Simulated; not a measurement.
# Run report: ZrS3, single-point calculation

ZrS3 (P2₁/m, 64 atoms in the cell), computed with DFT PBE, scalar-relativistic, plane waves, PAW, no spin polarisation.

The structure derives from a Materials Project entry.

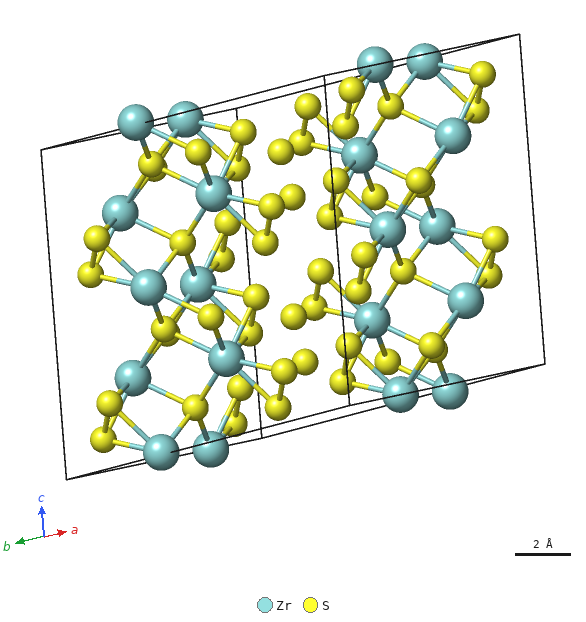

**Figure 1.** The structure (ball-and-stick view of the cell of the calculation, seen at an oblique angle). An atom can appear more than once, as a periodic image. Near neighbours in the periodic cell (some may lie outside the picture): Zr has 8 S at 2.61 to 2.74 Å; S has 1 S at 2.06 Å and 2 Zr at 2.62 Å; S has 4 Zr at 2.61 to 2.74 Å.

Input file:
```yaml
crystal:
  lattice:
    - [-3.990267, 3.651625, -9.120816]
    - [-6.366702, 3.651625, 9.120816]
    - [10.356969, 7.303249, 0.0]
  atoms:
    - { symbol: Zr, position: [0.790417, 0.442203, 0.25869] }
    - { symbol: Zr, position: [0.290417, 0.942203, 0.25869] }
    - { symbol: Zr, position: [0.040417, 0.692203, 0.50869] }
    - { symbol: Zr, position: [0.540417, 0.192203, 0.50869] }
    - { symbol: Zr, position: [0.290417, 0.942203, 0.75869] }
    - { symbol: Zr, position: [0.790417, 0.442203, 0.75869] }
    - { symbol: Zr, position: [0.540417, 0.192203, 0.00869] }
    - { symbol: Zr, position: [0.040417, 0.692203, 0.00869] }
    - { symbol: Zr, position: [0.709583, 0.057797, 0.24131] }
    - { symbol: Zr, position: [0.209583, 0.557797, 0.24131] }
    - { symbol: Zr, position: [0.959583, 0.307797, 0.49131] }
    - { symbol: Zr, position: [0.459583, 0.807797, 0.49131] }
    - { symbol: Zr, position: [0.209583, 0.557797, 0.74131] }
    - { symbol: Zr, position: [0.709583, 0.057797, 0.74131] }
    - { symbol: Zr, position: [0.459583, 0.807797, 0.99131] }
    - { symbol: Zr, position: [0.959583, 0.307797, 0.99131] }
    - { symbol: S, position: [0.880981, 0.056887, 0.406066] }
    - { symbol: S, position: [0.380981, 0.556887, 0.406066] }
    - { symbol: S, position: [0.130981, 0.306887, 0.656066] }
    - { symbol: S, position: [0.630981, 0.806887, 0.656066] }
    - { symbol: S, position: [0.380981, 0.556887, 0.906066] }
    - { symbol: S, position: [0.880981, 0.056887, 0.906066] }
    - { symbol: S, position: [0.630981, 0.806887, 0.156066] }
    - { symbol: S, position: [0.130981, 0.306887, 0.156066] }
    - { symbol: S, position: [0.619019, 0.443113, 0.093934] }
    - { symbol: S, position: [0.119019, 0.943113, 0.093934] }
    - { symbol: S, position: [0.869019, 0.693113, 0.343934] }
    - { symbol: S, position: [0.369019, 0.193113, 0.343934] }
    - { symbol: S, position: [0.119019, 0.943113, 0.593934] }
    - { symbol: S, position: [0.619019, 0.443113, 0.593934] }
    - { symbol: S, position: [0.369019, 0.193113, 0.843934] }
    - { symbol: S, position: [0.869019, 0.693113, 0.843934] }
    - { symbol: S, position: [0.779431, 0.226637, 0.121966] }
    - { symbol: S, position: [0.279431, 0.726637, 0.121966] }
    - { symbol: S, position: [0.029431, 0.476637, 0.371966] }
    - { symbol: S, position: [0.529431, 0.976637, 0.371966] }
    - { symbol: S, position: [0.279431, 0.726637, 0.621966] }
    - { symbol: S, position: [0.779431, 0.226637, 0.621966] }
    - { symbol: S, position: [0.529431, 0.976637, 0.871966] }
    - { symbol: S, position: [0.029431, 0.476637, 0.871966] }
    - { symbol: S, position: [0.720569, 0.273363, 0.378034] }
    - { symbol: S, position: [0.220569, 0.773363, 0.378034] }
    - { symbol: S, position: [0.970569, 0.523363, 0.628034] }
    - { symbol: S, position: [0.470569, 0.023363, 0.628034] }
    - { symbol: S, position: [0.220569, 0.773363, 0.878034] }
    - { symbol: S, position: [0.720569, 0.273363, 0.878034] }
    - { symbol: S, position: [0.470569, 0.023363, 0.128034] }
    - { symbol: S, position: [0.970569, 0.523363, 0.128034] }
    - { symbol: S, position: [0.519748, 0.34356, 0.193346] }
    - { symbol: S, position: [0.019748, 0.84356, 0.193346] }
    - { symbol: S, position: [0.769748, 0.59356, 0.443346] }
    - { symbol: S, position: [0.269748, 0.09356, 0.443346] }
    - { symbol: S, position: [0.019748, 0.84356, 0.693346] }
    - { symbol: S, position: [0.519748, 0.34356, 0.693346] }
    - { symbol: S, position: [0.269748, 0.09356, 0.943346] }
    - { symbol: S, position: [0.769748, 0.59356, 0.943346] }
    - { symbol: S, position: [0.980252, 0.15644, 0.306654] }
    - { symbol: S, position: [0.480252, 0.65644, 0.306654] }
    - { symbol: S, position: [0.230252, 0.40644, 0.556654] }
    - { symbol: S, position: [0.730252, 0.90644, 0.556654] }
    - { symbol: S, position: [0.480252, 0.65644, 0.806654] }
    - { symbol: S, position: [0.980252, 0.15644, 0.806654] }
    - { symbol: S, position: [0.730252, 0.90644, 0.056654] }
    - { symbol: S, position: [0.230252, 0.40644, 0.056654] }
basis:
  ecutwfc: 420
  fft_grid_basis: typed
kpoints:
  mp_grid: { grid: [1, 1, 1] }
hamiltonian:
  xc: pbe
  pseudopotentials: { kind: paw }
scf:
  occupations: { method: gaussian, width: 0.05 }
output:
  forces: true
  stress: false
  eigenvalues: true
  bader: false
  write_density: true
  volumetric_format: npy
```

Launch command:
```bash
dft run input.yaml --threads 8 --pin off --max-ram 16384MiB --backend cpu --events-out ev --progress --plain --runs-dir out
```

What the program printed:
```
Engine: dft, aarch64-unknown-linux-gnu
Pseudopotentials: kind: paw
Pseudopotential: Zr, paw, valence charge 12, recommended cutoff 420 eV (normal), Zr.paw
Pseudopotential: S, paw, valence charge 6, recommended cutoff 420 eV (normal), S.paw
Functional definition: PBE
  parameter kappa = 0.804
  parameter beta = 0.06672455060314922
  exchange = pbe_x(kappa = kappa, mu = beta*pi^2/3)
  correlation = pbe_c(beta = beta)
Crystal: 64 atoms, lattice volume = 1379.788 Å³
Basis set: ecut = 420 eV, 27007 PW (Γ), exchange–correlation on 144×160×180 points (8 copies of the dense FFT grid, shifted against one another)
Bands: 304, of which v1, the nominal top of the filled ones, is band 240 counted from 1 (239 counted from 0)
Symmetry: 16 space group operations
Space group: P21/m (ITA 11), of the structure as read, at distance tolerance 1.1e-4 Å
k-points: 1
Non-local potential: Zr, projectors of the file, l = 0: 3, l = 1: 2, l = 2: 2, l = 3: 2
Non-local potential: S, projectors of the file, l = 0: 2, l = 1: 2, l = 2: 2
PAW form: soft (Blöchl's): semilocal exchange-correlation on the pseudo side does not see the compensation charge
PAW one-centre angular grid: Zr, 590 points (default); XC on 64 Gauss nodes
PAW one-centre angular grid: S, 110 points (default); XC on 64 Gauss nodes
Initial density: superposition of atomic densities (neutral atoms: chi_scale 0, normalization atom), corrected by the library's trained network
Initial wavefunctions: pseudopotential atomic-orbital guess
Functional: x = pbe(κ = 0.804, μ = 0.2195149727645171), c = pbe(β = 0.06672455060314922)
SCF iter   1: F=—  HF=-110318.821075 eV  |F-HF|=—  |Δ(HF+E_count)|=         —  Δρ=4.72e-3  dr2=7.55e-1  ethr=1.77e-3  ⟨swp⟩=6.0  Hψ=1184  notcnv=0  defer=14
preconditioner: auto → Resta (q_TF=auto, 2.288 Å⁻¹)  ε∞=6.0  [insulator: Δε(μ)=1.270 eV  Ē_g=8.391 eV  σ=0.050 eV  W_gap=1.00  n_scr=284 (ndim 8)  ℏωp=18.8 eV  f_vac=0.023  D(μ)=0.00/eV (n_scr^D=0)  ε∞_Penn≈6.0]
SCF iter   2: F=—  HF=-110318.743993 eV  |F-HF|=—  |Δ(HF+E_count)|=   7.71e-2  Δρ=2.31e-3  dr2=8.64e-2  ethr=1.57e-4  ⟨swp⟩=2.0  Hψ=380  notcnv=0  defer=56
SCF iter   3: F=—  HF=-110318.757448 eV  |F-HF|=—  |Δ(HF+E_count)|=   1.35e-2  Δρ=9.13e-4  dr2=1.41e-2  ethr=1.80e-5  ⟨swp⟩=2.0  Hψ=354  notcnv=0  defer=30
automatic band count: iteration 3 solves 278 bands in place of 304: the levels show a gap, and the empty bands left out lie too high to hold charge; the band table lists the bands solved (type scf.n_extra_bands for more)
SCF iter   4: F=—  HF=-110318.761203 eV  |F-HF|=—  |Δ(HF+E_count)|=   3.75e-3  Δρ=2.13e-4  dr2=1.05e-3  ethr=2.95e-6  ⟨swp⟩=2.0  Hψ=376  notcnv=0  defer=30
SCF iter   5: F=—  HF=-110318.761520 eV  |F-HF|=—  |Δ(HF+E_count)|=   3.17e-4  Δρ=7.91e-5  dr2=1.02e-4  ethr=2.19e-7  ⟨swp⟩=2.0  Hψ=376  notcnv=0  defer=30
SCF iter   6: F=—  HF=-110318.761719 eV  |F-HF|=—  |Δ(HF+E_count)|=   1.99e-4  Δρ=1.91e-5  dr2=7.01e-6  ethr=2.13e-8  ⟨swp⟩=2.0  Hψ=408  notcnv=0  defer=30
SCF iter   7: F=—  HF=-110318.762243 eV  |F-HF|=—  |Δ(HF+E_count)|=   5.24e-4  Δρ=4.56e-6  dr2=4.82e-7  ethr=1.46e-9  ⟨swp⟩=2.0  Hψ=424  notcnv=0  defer=30
SCF iter   8: F=-110318.762244 eV  HF=-110318.762244 eV  |F-HF|=1.29e-8  |Δ(HF+E_count)|=   6.74e-7  Δρ=1.32e-6  dr2=5.08e-8  ethr=2.08e-11  ⟨swp⟩=12.0  Hψ=1190  notcnv=0
SCF 1 converged in 8 iterations: F = -110318.762244 eV  dr2 = 5.08e-8
  greatest PAW one-centre occupation: 0.995 electrons in one spin orbital (limit 2), on the Zr atom at site 15 (counted from 0), in its partial waves of l = 0
SCF converged after 8 iterations
Free energy (F): -110318.762244 eV
Harris-Foulkes:  -110318.762244 eV  (|F-HF|=1.29e-8)
Internal energy: -110318.762244 eV  (E = F + TS)
E sigma→0 (E₀):  -110318.762244 eV
Fermi energy:    7.576351 eV
--- Per-component energies (eV) ---
  E_band       = -2594.946521
  E_kinetic    = 10470.016454
  E_local      = -25290.099130  (includes V_loc(G=0)·N_el)
  E_nonlocal   = 2622.343818
  E_hartree    = 9194.694810
  E_xc         = -7267.983834
  E_vxc        = -7277.558018  (∫ρ·V_xc dr)
  E_paw        = -76067.625365  (= ΣΔE_a)
  E_vpaw       = -1509.022168  (= ΣTr[D̂ρ^β])
  E_aug_tail   = 0.000462  (compensation charges beyond the density's cutoff)
  E_ewald      = -23980.109459
  E_smearing   = -0.000000  (= −TS)
  E_closure    = -0.000000  (closes the sum)
  Σ components = -110318.762244   (vs F -110318.762244, Δ=0.00e0)
--- Forces (eV/Å), atoms counted from 1 ---
  atom   1  Zr     0.00076217     0.00045124    -0.01335771
  atom   2  Zr     0.00076217     0.00045124    -0.01335771
  atom   3  Zr     0.00076217     0.00045124    -0.01335771
  atom   4  Zr     0.00076217     0.00045124    -0.01335771
  atom   5  Zr     0.00076217     0.00045124    -0.01335771
  atom   6  Zr     0.00076217     0.00045124    -0.01335771
  atom   7  Zr     0.00076217     0.00045124    -0.01335771
  atom   8  Zr     0.00076217     0.00045124    -0.01335771
  atom   9  Zr    -0.00076217    -0.00045124     0.01335771
  atom  10  Zr    -0.00076217    -0.00045124     0.01335771
  atom  11  Zr    -0.00076217    -0.00045124     0.01335771
  atom  12  Zr    -0.00076217    -0.00045124     0.01335771
  atom  13  Zr    -0.00076217    -0.00045124     0.01335771
  atom  14  Zr    -0.00076217    -0.00045124     0.01335771
  atom  15  Zr    -0.00076217    -0.00045124     0.01335771
  atom  16  Zr    -0.00076217    -0.00045124     0.01335771
  atom  17  S      0.34221076    -0.01933884     0.05439227
  atom  18  S      0.34221076    -0.01933884     0.05439227
  atom  19  S      0.34221076    -0.01933884     0.05439227
  atom  20  S      0.34221076    -0.01933884     0.05439227
  atom  21  S      0.34221076    -0.01933884     0.05439227
  atom  22  S      0.34221076    -0.01933884     0.05439227
  atom  23  S      0.34221076    -0.01933884     0.05439227
  atom  24  S      0.34221076    -0.01933884     0.05439227
  atom  25  S     -0.34221076     0.01933884    -0.05439227
  atom  26  S     -0.34221076     0.01933884    -0.05439227
  atom  27  S     -0.34221076     0.01933884    -0.05439227
  atom  28  S     -0.34221076     0.01933884    -0.05439227
  atom  29  S     -0.34221076     0.01933884    -0.05439227
  atom  30  S     -0.34221076     0.01933884    -0.05439227
  atom  31  S     -0.34221076     0.01933884    -0.05439227
  atom  32  S     -0.34221076     0.01933884    -0.05439227
  atom  33  S     -0.01310468    -0.01227665    -0.11609733
  atom  34  S     -0.01310468    -0.01227665    -0.11609733
  atom  35  S     -0.01310468    -0.01227665    -0.11609733
  atom  36  S     -0.01310468    -0.01227665    -0.11609733
  atom  37  S     -0.01310468    -0.01227665    -0.11609733
  atom  38  S     -0.01310468    -0.01227665    -0.11609733
  atom  39  S     -0.01310468    -0.01227665    -0.11609733
  atom  40  S     -0.01310468    -0.01227665    -0.11609733
  atom  41  S      0.01310468     0.01227665     0.11609733
  atom  42  S      0.01310468     0.01227665     0.11609733
  atom  43  S      0.01310468     0.01227665     0.11609733
  atom  44  S      0.01310468     0.01227665     0.11609733
  atom  45  S      0.01310468     0.01227665     0.11609733
  atom  46  S      0.01310468     0.01227665     0.11609733
  atom  47  S      0.01310468     0.01227665     0.11609733
  atom  48  S      0.01310468     0.01227665     0.11609733
  atom  49  S      0.35026775    -0.00866785    -0.02174198
  atom  50  S      0.35026775    -0.00866785    -0.02174198
  atom  51  S      0.35026775    -0.00866785    -0.02174198
  atom  52  S      0.35026775    -0.00866785    -0.02174198
  atom  53  S      0.35026775    -0.00866785    -0.02174198
  atom  54  S      0.35026775    -0.00866785    -0.02174198
  atom  55  S      0.35026775    -0.00866785    -0.02174198
  atom  56  S      0.35026775    -0.00866785    -0.02174198
  atom  57  S     -0.35026775     0.00866785     0.02174198
  atom  58  S     -0.35026775     0.00866785     0.02174198
  atom  59  S     -0.35026775     0.00866785     0.02174198
  atom  60  S     -0.35026775     0.00866785     0.02174198
  atom  61  S     -0.35026775     0.00866785     0.02174198
  atom  62  S     -0.35026775     0.00866785     0.02174198
  atom  63  S     -0.35026775     0.00866785     0.02174198
  atom  64  S     -0.35026775     0.00866785     0.02174198
  max |Σ_I F_I| component: 3.33e-16 eV/Å
--- Band table (eV) ---
  k-point 0: bands = ["-41.6490", "-41.6474", "-41.6474", "-41.6460", "-41.6428", "-41.6428", "-41.6428", "-41.6428", "-41.6413", "-41.6413", ... 68 levels left out ..., "-7.4337", "-7.4337", "-5.3147", "-4.9699", "-4.9699", "-4.9694", "-4.9694", "-4.7922", "-4.7901", "-4.5690", "-4.5687", "-4.4103", "-4.4100", "-4.3365", "-4.3365", "-4.3355", "-4.3355", "-4.2190", "-3.7047", "-3.6014", "-3.5084", "-3.5083", "-3.2998", "-3.2998", "-3.2963", "-3.2963", "-3.2297", "-3.2297", "-3.2255",
      "-3.2255", "-2.9955", "-2.9720", "-2.7926", "-2.7926", "1.4069", "1.6861", "1.9494", "1.9496", "2.1350", "2.1355", "2.1943", "2.1948", "2.2236", "2.2236", "2.2449", "2.2449", "2.3075", "2.4063", "2.4063", "2.5061", "2.5702", "2.5702", "2.6658", "2.7002", "2.7002", "2.7447", "2.8163", "2.8727", "2.8727", "2.9658", "2.9658", "2.9734", "2.9734", "3.1361", "3.1361", "3.1691", "3.1697", "3.2217", "3.2217",
      "3.2940", "3.2993", "3.3123", "3.3123", "3.3216", "3.3216", "3.3269", "3.3270", "3.4295", "3.4295", "3.4607", "3.4607", "3.4785", "3.5968", "3.6228", "3.6741", "3.7020", "3.7026", "3.8635", "3.8638", "4.1217", "4.1221", "4.2377", "4.2382", "4.2580", "4.2586", "4.4107", "4.4107", "4.4663", "4.4663", "4.5408", "4.5408", "4.5425", "4.5425", "4.5997", "4.5997", "4.6143", "4.6143", "4.6206", "4.6415",
      "4.7177", "5.0890", "5.1250", "5.2152", "5.2161", "5.2430", "5.2432", "5.2757", "5.3386", "5.3386", "5.4338", "5.4410", "5.4609", "5.4609", "5.4964", "5.4968", "5.5371", "5.5371", "5.7963", "5.7963", "5.8045", "5.8045", "5.8913", "5.8913", "5.9323", "5.9323", "5.9802", "5.9802", "6.0031", "6.0675", "6.1287", "6.1287", "6.1287", "6.1291", "6.2521", "6.2522", "6.2906", "6.2906", "6.3229", "6.3229",
      "6.4126", "6.4126", "6.4315", "6.4315", "6.5240", "6.5288", "6.5337", "6.5793", "6.6508", "6.7293", "6.7562", "6.8571", "6.9581", "8.1946", "8.4858", "8.5757", "8.5775", "8.7558", "8.8986", "8.9605", "8.9606", "9.4627", "9.4627", "9.4901", "9.4901", "9.5613", "9.5613", "9.6559", "9.6559", "9.9500", "9.9667", "9.9738", "9.9738", "9.9779", "9.9779", "10.0130", "10.0130", "10.0414", "10.0414", "10.1999",
      "10.2003", "10.2682", "10.2682", "10.2803", "10.2803", "10.2805", "10.2810", "10.3408", "10.4276", "10.4421", "10.4422"]
```

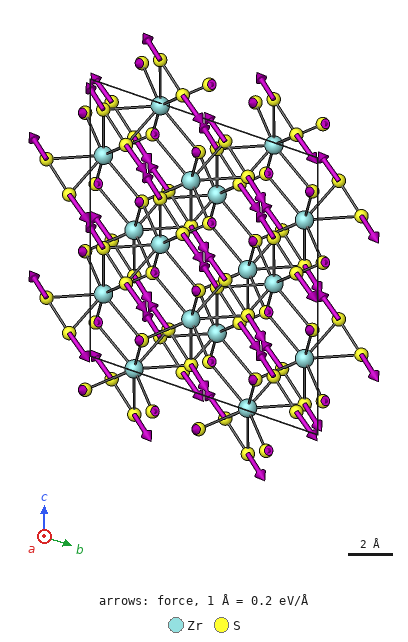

**Figure 2.** Forces on the atoms as pink arrows (ball-and-stick view of the cell of the calculation, along the a axis; bonded neighbours outside the cell are drawn too); the smallest are left out. The largest act on S17, S18, S19, S20, S21, S22 and 26 more (0.35 eV/Å); S33, S34, S35, S36, S37, S38 and 10 more (0.12 eV/Å). Atoms are counted from 1 in the order of the input and aren't labelled in the picture. 

Key numbers:

- outcome: converged
- space group (tolerance 0.01 Å): P2₁/m (11)
- electrons treated: 480
- free energy: −110318.7622 eV
- Fermi energy: 7.576 eV
- gap on the k-point mesh: 1.24 eV
- largest force (length of the vector): 0.351 eV/Å
- hardware: 8 threads of Arm Neoverse V2, 24 GiB of memory available, shared host
- wall time: 4.3 s (CPU time 31 s)
- peak memory: 1.5 GiB

Notes:

So coarse a mesh can miss the band edges, so the true gap of this method can be much smaller, or zero. The k-point mesh is coarse for a cell of this size, so the results may not be converged.
